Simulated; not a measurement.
**SiNHF (quartet): PBE, BLYP, r2SCAN, B97M-V, PBE0, B3LYP over vertical spin and charge gaps, def2-QZVPP**

How well do these functionals follow the top wave-function level for SiNHF (quartet) over vertical spin and charge gaps?

The runs use an electronic-structure code, Gaussian basis; def2-QZVPP, all electrons in the functionals.

To be run: PBE, BLYP, r2SCAN, B97M-V, PBE0, B3LYP, at charge 0, quartet; charge 0, doublet; charge 0, sextet; charge 1, triplet; charge 1, quintet.

## 1. The geometry

The geometry is a PBE0/def2-TZVP stationary point (not a proven minimum).

4 atoms, charge 0, spin multiplicity 4.

Atoms are counted from 1 here; the program's logs count them from 0.

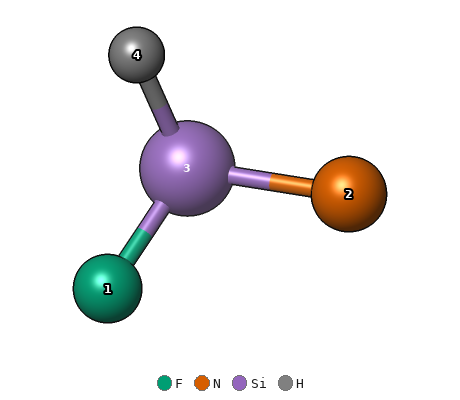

The geometry (fluorine teal, nitrogen orange, silicon purple, hydrogen grey); atoms are numbered from 1 in the order of the file.

No dispersion term is added; B97M-V holds VV10 nonlocal correlation. B3LYP takes the VWN-RPA correlation.

The geometry shown and the zero of energy belong to the point charge 0, quartet. The yardstick, UCCSD(T), and other wave-function levels (R restricted, U unrestricted, valence and pair active spaces) come from earlier runs.

## 2. PBE, charge 0, quartet

in.yaml

```yaml
crystal:
  periodic: [false, false, false]
  atoms:
    - {symbol: F, position_ang: [0.072839, -0.480480, 1.191357]}
    - {symbol: N, position_ang: [0.078200, -0.504380, -1.538768]}
    - {symbol: Si, position_ang: [-0.125489, 0.523752, -0.037976]}
    - {symbol: H, position_ang: [1.037026, 1.471534, -0.014144]}
basis:
  gaussian: {orbitals: "def2-QZVPP.json"}
magnetization: {spin_polarized: true, initial_magnetization: 3}
hamiltonian: {xc: {name: PBE}}
output: {orbitals: {seedname: orbitals}}
```

Launch:

```sh
> dft run in.yaml --threads 1 --pin off --events-out ev --progress --plain --max-ram 2393MiB
```

Output (excerpt; [...] marks lines left out):

```text
Functional definition: PBE
  name "PBE"
  cite "Perdew, Burke & Ernzerhof, Phys. Rev. Lett. 77, 3865 (1996) doi:10.1103/PhysRevLett.77.3865"
  parent pbe
[...]
777 factors; their error is unknown
[...]
mean field -12091.78401233 eV, -444.3648663477 hartree, gradient 3.2e-5 eV, S^2 3.755505; 0 other end points of the search recorded, 0 dependent functions left out
reference -12091.78405339 eV, -444.3648678565 hartree; 17, 14 occupied and 197, 200 virtual orbitals, 777 factors
Total energy: -12091.78405339 eV, -444.3648678565 hartree
```

Wall time 5.5 s (1 thread of Arm Neoverse V1, shared host).

From the report: ⟨S²⟩ of the determinant 3.756 (pure quartet: 3.75).

## 3. PBE, charge 0, doublet

Changes to in.yaml since step 2:

```diff
@@ -9,3 +9,3 @@
   gaussian: {orbitals: "def2-QZVPP.json"}
-magnetization: {spin_polarized: true, initial_magnetization: 3}
+magnetization: {spin_polarized: true, initial_magnetization: 1}
 hamiltonian: {xc: {name: PBE}}
```

Same command.

Output (excerpt; [...] marks lines left out):

```text
Functional definition: PBE
  name "PBE"
  cite "Perdew, Burke & Ernzerhof, Phys. Rev. Lett. 77, 3865 (1996) doi:10.1103/PhysRevLett.77.3865"
  parent pbe
[...]
777 factors; their error is unknown
[...]
mean field -12092.50861170 eV, -444.3914948831 hartree, gradient 4.0e-5 eV, S^2 1.150973; 6 other end points of the search recorded, 0 dependent functions left out
reference -12092.50864966 eV, -444.3914962783 hartree; 16, 15 occupied and 198, 199 virtual orbitals, 777 factors
Total energy: -12092.50864966 eV, -444.3914962783 hartree
```

Wall time 13 s (1 thread of Arm Neoverse V1, shared host); peak memory 0.44 GiB.

From the report: ⟨S²⟩ of the determinant 1.151 (pure doublet: 0.75).

From charge 0, quartet: -16.7 kcal/mol.

## 4. PBE, charge 0, sextet

Changes to in.yaml since step 3:

```diff
@@ -9,3 +9,3 @@
   gaussian: {orbitals: "def2-QZVPP.json"}
-magnetization: {spin_polarized: true, initial_magnetization: 1}
+magnetization: {spin_polarized: true, initial_magnetization: 5}
 hamiltonian: {xc: {name: PBE}}
```

Launched as before.

Output (excerpt; [...] marks lines left out):

```text
Functional definition: PBE
  name "PBE"
  cite "Perdew, Burke & Ernzerhof, Phys. Rev. Lett. 77, 3865 (1996) doi:10.1103/PhysRevLett.77.3865"
  parent pbe
[...]
777 factors; their error is unknown
[...]
mean field -12084.98288769 eV, -444.1149296272 hartree, gradient 1.6e-5 eV, S^2 8.756025; 6 other end points of the search recorded, 0 dependent functions left out
reference -12084.98293438 eV, -444.1149313427 hartree; 18, 13 occupied and 196, 201 virtual orbitals, 777 factors
Total energy: -12084.98293438 eV, -444.1149313427 hartree
```

It took 16 s on 1 thread of Arm Neoverse V1, shared host; peak memory 0.45 GiB.

From the report: ⟨S²⟩ of the determinant 8.756 (pure sextet: 8.75).

From charge 0, quartet: +156.8 kcal/mol.

## 5. PBE, charge 1, triplet

Changes to in.yaml since step 4:

```diff
@@ -9,3 +9,4 @@
   gaussian: {orbitals: "def2-QZVPP.json"}
-magnetization: {spin_polarized: true, initial_magnetization: 5}
+total_charge: 1
+magnetization: {spin_polarized: true, initial_magnetization: 2}
 hamiltonian: {xc: {name: PBE}}
```

Launched as before.

Output (excerpt; [...] marks lines left out):

```text
Functional definition: PBE
  name "PBE"
  cite "Perdew, Burke & Ernzerhof, Phys. Rev. Lett. 77, 3865 (1996) doi:10.1103/PhysRevLett.77.3865"
  parent pbe
[...]
777 factors; their error is unknown
[...]
mean field -12082.75457102 eV, -444.0330404997 hartree, gradient 7.5e-5 eV, S^2 2.024507; 1 other end points of the search recorded, 0 dependent functions left out
reference -12082.75460538 eV, -444.0330417624 hartree; 16, 14 occupied and 198, 200 virtual orbitals, 777 factors
Total energy: -12082.75460538 eV, -444.0330417624 hartree
```

Run time: 8.5 s. Hardware: 1 thread of Arm Neoverse V1, shared host; peak memory 0.37 GiB.

From the report: ⟨S²⟩ of the determinant 2.025 (pure triplet: 2.00).

From charge 0, quartet: +208.2 kcal/mol.

## 6. PBE, charge 1, quintet

Changes to in.yaml since step 5:

```diff
@@ -10,3 +10,3 @@
 total_charge: 1
-magnetization: {spin_polarized: true, initial_magnetization: 2}
+magnetization: {spin_polarized: true, initial_magnetization: 4}
 hamiltonian: {xc: {name: PBE}}
```

The command is unchanged.

Output (excerpt; [...] marks lines left out):

```text
Functional definition: PBE
  name "PBE"
  cite "Perdew, Burke & Ernzerhof, Phys. Rev. Lett. 77, 3865 (1996) doi:10.1103/PhysRevLett.77.3865"
  parent pbe
[...]
777 factors; their error is unknown
[...]
mean field -12080.46632448 eV, -443.9489489903 hartree, gradient 5.1e-5 eV, S^2 6.006477; 0 other end points of the search recorded, 0 dependent functions left out
reference -12080.46636444 eV, -443.9489504591 hartree; 17, 13 occupied and 197, 201 virtual orbitals, 777 factors
Total energy: -12080.46636444 eV, -443.9489504591 hartree
```

It took 5.5 s on 1 thread of Arm Neoverse V1, shared host.

From the report: ⟨S²⟩ of the determinant 6.006 (pure quintet: 6.00).

From charge 0, quartet: +261.0 kcal/mol.

## 7. BLYP, charge 0, quartet

Changes to in.yaml since step 6:

```diff
@@ -9,5 +9,3 @@
   gaussian: {orbitals: "def2-QZVPP.json"}
-total_charge: 1
-magnetization: {spin_polarized: true, initial_magnetization: 4}
-hamiltonian: {xc: {name: PBE}}
-output: {orbitals: {seedname: orbitals}}
+magnetization: {spin_polarized: true, initial_magnetization: 3}
+hamiltonian: {xc: {name: BLYP}}
```

Same command.

Output (excerpt; [...] marks lines left out):

```text
Functional definition: BLYP
  name "BLYP"
  cite "Becke, Phys. Rev. A 38, 3098 (1988) doi:10.1103/PhysRevA.38.3098"
  cite "Lee, Yang & Parr, Phys. Rev. B 37, 785 (1988) doi:10.1103/PhysRevB.37.785"
[...]
777 factors; their error is unknown
[...]
mean field -12099.84378756 eV, -444.6610576241 hartree, gradient 6.5e-5 eV, S^2 3.755538; 0 other end points of the search recorded, 0 dependent functions left out
reference -12099.84408272 eV, -444.6610684711 hartree; 17, 14 occupied and 197, 200 virtual orbitals, 777 factors
Total energy: -12099.84408272 eV, -444.6610684711 hartree
```

It took 5 s on 1 thread of Arm Neoverse V1, shared host.

From the report: ⟨S²⟩ of the determinant 3.756 (pure quartet: 3.75).

## 8. BLYP, charge 0, doublet

Changes to in.yaml since step 7:

```diff
@@ -9,3 +9,3 @@
   gaussian: {orbitals: "def2-QZVPP.json"}
-magnetization: {spin_polarized: true, initial_magnetization: 3}
+magnetization: {spin_polarized: true, initial_magnetization: 1}
 hamiltonian: {xc: {name: BLYP}}
```

Launched as before.

Output (excerpt; [...] marks lines left out):

```text
Functional definition: BLYP
  name "BLYP"
  cite "Becke, Phys. Rev. A 38, 3098 (1988) doi:10.1103/PhysRevA.38.3098"
  cite "Lee, Yang & Parr, Phys. Rev. B 37, 785 (1988) doi:10.1103/PhysRevB.37.785"
[...]
777 factors; their error is unknown
[...]
mean field -12100.62417000 eV, -444.6897361497 hartree, gradient 4.3e-5 eV, S^2 1.088033; 6 other end points of the search recorded, 0 dependent functions left out
reference -12100.62445510 eV, -444.6897466271 hartree; 16, 15 occupied and 198, 199 virtual orbitals, 777 factors
Total energy: -12100.62445510 eV, -444.6897466271 hartree
```

Run time: 13 s. Hardware: 1 thread of Arm Neoverse V1, shared host; peak memory 0.44 GiB.

From the report: ⟨S²⟩ of the determinant 1.088 (pure doublet: 0.75).

From charge 0, quartet: -18.0 kcal/mol.

## 9. BLYP, charge 0, sextet

Changes to in.yaml since step 8:

```diff
@@ -9,3 +9,3 @@
   gaussian: {orbitals: "def2-QZVPP.json"}
-magnetization: {spin_polarized: true, initial_magnetization: 1}
+magnetization: {spin_polarized: true, initial_magnetization: 5}
 hamiltonian: {xc: {name: BLYP}}
```

Launched as before.

Output (excerpt; [...] marks lines left out):

```text
Functional definition: BLYP
  name "BLYP"
  cite "Becke, Phys. Rev. A 38, 3098 (1988) doi:10.1103/PhysRevA.38.3098"
  cite "Lee, Yang & Parr, Phys. Rev. B 37, 785 (1988) doi:10.1103/PhysRevB.37.785"
[...]
777 factors; their error is unknown
[...]
mean field -12092.84154710 eV, -444.4037300337 hartree, gradient 4.3e-6 eV, S^2 8.756465; 6 other end points of the search recorded, 0 dependent functions left out
reference -12092.84184897 eV, -444.4037411270 hartree; 18, 13 occupied and 196, 201 virtual orbitals, 777 factors
Total energy: -12092.84184897 eV, -444.4037411270 hartree
```

It took 16 s on 1 thread of Arm Neoverse V1, shared host; peak memory 0.45 GiB.

From the report: ⟨S²⟩ of the determinant 8.756 (pure sextet: 8.75).

From charge 0, quartet: +161.5 kcal/mol.

## 10. BLYP, charge 1, triplet

Changes to in.yaml since step 9:

```diff
@@ -9,3 +9,4 @@
   gaussian: {orbitals: "def2-QZVPP.json"}
-magnetization: {spin_polarized: true, initial_magnetization: 5}
+total_charge: 1
+magnetization: {spin_polarized: true, initial_magnetization: 2}
 hamiltonian: {xc: {name: BLYP}}
```

Same command.

Output (excerpt; [...] marks lines left out):

```text
Functional definition: BLYP
  name "BLYP"
  cite "Becke, Phys. Rev. A 38, 3098 (1988) doi:10.1103/PhysRevA.38.3098"
  cite "Lee, Yang & Parr, Phys. Rev. B 37, 785 (1988) doi:10.1103/PhysRevB.37.785"
[...]
777 factors; their error is unknown
[...]
mean field -12090.95579625 eV, -444.3344299681 hartree, gradient 4.4e-5 eV, S^2 2.022460; 1 other end points of the search recorded, 0 dependent functions left out
reference -12090.95606457 eV, -444.3344398287 hartree; 16, 14 occupied and 198, 200 virtual orbitals, 777 factors
Total energy: -12090.95606457 eV, -444.3344398287 hartree
```

Wall time 9 s (1 thread of Arm Neoverse V1, shared host); peak memory 0.37 GiB.

From the report: ⟨S²⟩ of the determinant 2.022 (pure triplet: 2.00).

From charge 0, quartet: +205.0 kcal/mol.

## 11. BLYP, charge 1, quintet

Changes to in.yaml since step 10:

```diff
@@ -10,3 +10,3 @@
 total_charge: 1
-magnetization: {spin_polarized: true, initial_magnetization: 2}
+magnetization: {spin_polarized: true, initial_magnetization: 4}
 hamiltonian: {xc: {name: BLYP}}
```

The command is unchanged.

Output (excerpt; [...] marks lines left out):

```text
Functional definition: BLYP
  name "BLYP"
  cite "Becke, Phys. Rev. A 38, 3098 (1988) doi:10.1103/PhysRevA.38.3098"
  cite "Lee, Yang & Parr, Phys. Rev. B 37, 785 (1988) doi:10.1103/PhysRevB.37.785"
[...]
777 factors; their error is unknown
[...]
mean field -12088.57326965 eV, -444.2468737303 hartree, gradient 4.7e-5 eV, S^2 6.007098; 0 other end points of the search recorded, 0 dependent functions left out
reference -12088.57354863 eV, -444.2468839826 hartree; 17, 13 occupied and 197, 201 virtual orbitals, 777 factors
Total energy: -12088.57354863 eV, -444.2468839826 hartree
```

It took 6 s on 1 thread of Arm Neoverse V1, shared host.

From the report: ⟨S²⟩ of the determinant 6.007 (pure quintet: 6.00).

From charge 0, quartet: +259.9 kcal/mol.

## 12. r2SCAN, charge 0, quartet

Changes to in.yaml since step 11:

```diff
@@ -9,4 +9,3 @@
   gaussian: {orbitals: "def2-QZVPP.json"}
-total_charge: 1
-magnetization: {spin_polarized: true, initial_magnetization: 4}
-hamiltonian: {xc: {name: BLYP}}
+magnetization: {spin_polarized: true, initial_magnetization: 3}
+hamiltonian: {xc: {name: r2SCAN}}
```

The command is unchanged.

Output (excerpt; [...] marks lines left out):

```text
Functional definition: r2SCAN
  name "r2SCAN"
  cite "Furness, Kaplan, Ning, Perdew & Sun, J. Phys. Chem. Lett. 11, 8208 (2020) doi:10.1021/acs.jpclett.0c02405"
  cite "Furness, Kaplan, Ning, Perdew & Sun, J. Phys. Chem. Lett. 11, 9248 (2020) doi:10.1021/acs.jpclett.0c03077"
  parent r2scan
[...]
777 factors; their error is unknown
[...]
mean field -12097.68697602 eV, -444.5817962620 hartree, gradient 7.3e-5 eV, S^2 3.760786; 0 other end points of the search recorded, 0 dependent functions left out
reference -12097.68699099 eV, -444.5817968120 hartree; 17, 14 occupied and 197, 200 virtual orbitals, 777 factors
Total energy: -12097.68699099 eV, -444.5817968120 hartree
```

It took 14 s on 1 thread of Arm Neoverse V1, shared host; peak memory 0.41 GiB.

From the report: ⟨S²⟩ of the determinant 3.761 (pure quartet: 3.75).

## 13. r2SCAN, charge 0, doublet

Changes to in.yaml since step 12:

```diff
@@ -9,3 +9,3 @@
   gaussian: {orbitals: "def2-QZVPP.json"}
-magnetization: {spin_polarized: true, initial_magnetization: 3}
+magnetization: {spin_polarized: true, initial_magnetization: 1}
 hamiltonian: {xc: {name: r2SCAN}}
```

Same command.

Output (excerpt; [...] marks lines left out):

```text
Functional definition: r2SCAN
  name "r2SCAN"
  cite "Furness, Kaplan, Ning, Perdew & Sun, J. Phys. Chem. Lett. 11, 8208 (2020) doi:10.1021/acs.jpclett.0c02405"
  cite "Furness, Kaplan, Ning, Perdew & Sun, J. Phys. Chem. Lett. 11, 9248 (2020) doi:10.1021/acs.jpclett.0c03077"
  parent r2scan
[...]
777 factors; their error is unknown
[...]
mean field -12098.24519166 eV, -444.6023103083 hartree, gradient 1.9e-5 eV, S^2 1.368800; 5 other end points of the search recorded, 0 dependent functions left out
reference -12098.24520629 eV, -444.6023108459 hartree; 16, 15 occupied and 198, 199 virtual orbitals, 777 factors
Total energy: -12098.24520629 eV, -444.6023108459 hartree
```

Wall time 55 s (1 thread of Arm Neoverse V1, shared host); peak memory 0.49 GiB.

From the report: ⟨S²⟩ of the determinant 1.369 (pure doublet: 0.75). The determinant is far from a pure spin state, so its energy mixes those of several spin states (harmless only where they are near-degenerate, as at dissociation).

From charge 0, quartet: -12.9 kcal/mol.

## 14. r2SCAN, charge 0, sextet

Changes to in.yaml since step 13:

```diff
@@ -9,3 +9,3 @@
   gaussian: {orbitals: "def2-QZVPP.json"}
-magnetization: {spin_polarized: true, initial_magnetization: 1}
+magnetization: {spin_polarized: true, initial_magnetization: 5}
 hamiltonian: {xc: {name: r2SCAN}}
```

The command is unchanged.

Output (excerpt; [...] marks lines left out):

```text
Functional definition: r2SCAN
  name "r2SCAN"
  cite "Furness, Kaplan, Ning, Perdew & Sun, J. Phys. Chem. Lett. 11, 8208 (2020) doi:10.1021/acs.jpclett.0c02405"
  cite "Furness, Kaplan, Ning, Perdew & Sun, J. Phys. Chem. Lett. 11, 9248 (2020) doi:10.1021/acs.jpclett.0c03077"
  parent r2scan
[...]
777 factors; their error is unknown
[...]
mean field -12090.88436185 eV, -444.3318048021 hartree, gradient 1.9e-5 eV, S^2 8.762233; 3 other end points of the search recorded, 0 dependent functions left out
reference -12090.88438003 eV, -444.3318054703 hartree; 18, 13 occupied and 196, 201 virtual orbitals, 777 factors
Total energy: -12090.88438003 eV, -444.3318054703 hartree
```

Run time: 23 s. Hardware: 1 thread of Arm Neoverse V1, shared host; peak memory 0.41 GiB.

From the report: ⟨S²⟩ of the determinant 8.762 (pure sextet: 8.75).

From charge 0, quartet: +156.9 kcal/mol.

## 15. r2SCAN, charge 1, triplet

Changes to in.yaml since step 14:

```diff
@@ -9,3 +9,4 @@
   gaussian: {orbitals: "def2-QZVPP.json"}
-magnetization: {spin_polarized: true, initial_magnetization: 5}
+total_charge: 1
+magnetization: {spin_polarized: true, initial_magnetization: 2}
 hamiltonian: {xc: {name: r2SCAN}}
```

Same command.

Output (excerpt; [...] marks lines left out):

```text
Functional definition: r2SCAN
  name "r2SCAN"
  cite "Furness, Kaplan, Ning, Perdew & Sun, J. Phys. Chem. Lett. 11, 8208 (2020) doi:10.1021/acs.jpclett.0c02405"
  cite "Furness, Kaplan, Ning, Perdew & Sun, J. Phys. Chem. Lett. 11, 9248 (2020) doi:10.1021/acs.jpclett.0c03077"
  parent r2scan
[...]
777 factors; their error is unknown
[...]
mean field -12088.43051058 eV, -444.2416274312 hartree, gradient 3.6e-5 eV, S^2 2.067521; 2 other end points of the search recorded, 0 dependent functions left out
reference -12088.43052224 eV, -444.2416278598 hartree; 16, 14 occupied and 198, 200 virtual orbitals, 777 factors
Total energy: -12088.43052224 eV, -444.2416278598 hartree
```

It took 17 s on 1 thread of Arm Neoverse V1, shared host; peak memory 0.28 GiB.

From the report: ⟨S²⟩ of the determinant 2.068 (pure triplet: 2.00).

From charge 0, quartet: +213.5 kcal/mol.

## 16. r2SCAN, charge 1, quintet

Changes to in.yaml since step 15:

```diff
@@ -10,3 +10,3 @@
 total_charge: 1
-magnetization: {spin_polarized: true, initial_magnetization: 2}
+magnetization: {spin_polarized: true, initial_magnetization: 4}
 hamiltonian: {xc: {name: r2SCAN}}
```

Launched as before.

Output (excerpt; [...] marks lines left out):

```text
Functional definition: r2SCAN
  name "r2SCAN"
  cite "Furness, Kaplan, Ning, Perdew & Sun, J. Phys. Chem. Lett. 11, 8208 (2020) doi:10.1021/acs.jpclett.0c02405"
  cite "Furness, Kaplan, Ning, Perdew & Sun, J. Phys. Chem. Lett. 11, 9248 (2020) doi:10.1021/acs.jpclett.0c03077"
  parent r2scan
[...]
777 factors; their error is unknown
[...]
mean field -12086.45899501 eV, -444.1691755705 hartree, gradient 4.4e-5 eV, S^2 6.013369; 0 other end points of the search recorded, 0 dependent functions left out
reference -12086.45900814 eV, -444.1691760530 hartree; 17, 13 occupied and 197, 201 virtual orbitals, 777 factors
Total energy: -12086.45900814 eV, -444.1691760530 hartree
```

Wall time 13 s (1 thread of Arm Neoverse V1, shared host); peak memory 0.28 GiB.

From the report: ⟨S²⟩ of the determinant 6.013 (pure quintet: 6.00).

From charge 0, quartet: +258.9 kcal/mol.

## 17. B97M-V, charge 0, quartet

Changes to in.yaml since step 16:

```diff
@@ -9,4 +9,3 @@
   gaussian: {orbitals: "def2-QZVPP.json"}
-total_charge: 1
-magnetization: {spin_polarized: true, initial_magnetization: 4}
-hamiltonian: {xc: {name: r2SCAN}}
+magnetization: {spin_polarized: true, initial_magnetization: 3}
+hamiltonian: {xc: {name: B97M-V}}
```

Launched as before.

Output (excerpt; [...] marks lines left out):

```text
Functional definition: B97M-V
  name "B97M-V"
  cite "Mardirossian & Head-Gordon, J. Chem. Phys. 142, 074111 (2015) doi:10.1063/1.4907719"
  cite "Becke, J. Chem. Phys. 107, 8554 (1997) doi:10.1063/1.475007"
  cite "Vydrov & Van Voorhis, J. Chem. Phys. 133, 244103 (2010) doi:10.1063/1.3521275"
  # Of w^i u^j: cxij and so on, Table III.
[...]
  gx(w, u) = cx00 + cx01*u + cx02*u^2 + (cx10 + cx11*u)*w
[...]
  gos(w, u) = cos00 + cos01*u + cos03*u^3 + cos10*w + cos32*w^3*u^2
[...]
      + integral(e_c_pw_mod_opposite_spin*gos(b97_w_opposite, b97_u_opposite)) + vv10(b, c)
777 factors; their error is unknown
[...]
mean field -12096.81081951 eV, -444.5495981042 hartree, gradient 7.0e-5 eV, S^2 3.759551; 0 other end points of the search recorded, 0 dependent functions left out
reference -12096.81087823 eV, -444.5496002620 hartree; 17, 14 occupied and 197, 200 virtual orbitals, 777 factors
Total energy: -12096.81087823 eV, -444.5496002620 hartree
```

Run time: 23 s. Hardware: 1 thread of Arm Neoverse V1, shared host; peak memory 0.47 GiB.

From the report: ⟨S²⟩ of the determinant 3.760 (pure quartet: 3.75).

## 18. B97M-V, charge 0, doublet

Changes to in.yaml since step 17:

```diff
@@ -9,3 +9,3 @@
   gaussian: {orbitals: "def2-QZVPP.json"}
-magnetization: {spin_polarized: true, initial_magnetization: 3}
+magnetization: {spin_polarized: true, initial_magnetization: 1}
 hamiltonian: {xc: {name: B97M-V}}
```

Same command.

Output (excerpt; [...] marks lines left out):

```text
Functional definition: B97M-V
  name "B97M-V"
  cite "Mardirossian & Head-Gordon, J. Chem. Phys. 142, 074111 (2015) doi:10.1063/1.4907719"
  cite "Becke, J. Chem. Phys. 107, 8554 (1997) doi:10.1063/1.475007"
  cite "Vydrov & Van Voorhis, J. Chem. Phys. 133, 244103 (2010) doi:10.1063/1.3521275"
  # Of w^i u^j: cxij and so on, Table III.
[...]
  gx(w, u) = cx00 + cx01*u + cx02*u^2 + (cx10 + cx11*u)*w
[...]
  gos(w, u) = cos00 + cos01*u + cos03*u^3 + cos10*w + cos32*w^3*u^2
[...]
      + integral(e_c_pw_mod_opposite_spin*gos(b97_w_opposite, b97_u_opposite)) + vv10(b, c)
777 factors; their error is unknown
[...]
mean field -12097.42180342 eV, -444.5720513488 hartree, gradient 1.6e-5 eV, S^2 1.262774; 3 other end points of the search recorded, 0 dependent functions left out
reference -12097.42186010 eV, -444.5720534317 hartree; 16, 15 occupied and 198, 199 virtual orbitals, 777 factors
Total energy: -12097.42186010 eV, -444.5720534317 hartree
```

Run time: 40 s. Hardware: 1 thread of Arm Neoverse V1, shared host; peak memory 0.5 GiB.

From the report: ⟨S²⟩ of the determinant 1.263 (pure doublet: 0.75). The determinant is far from a pure spin state, so its energy mixes those of several spin states (harmless only where they are near-degenerate, as at dissociation).

From charge 0, quartet: -14.1 kcal/mol.

(Part 1 of 2 ends here.)
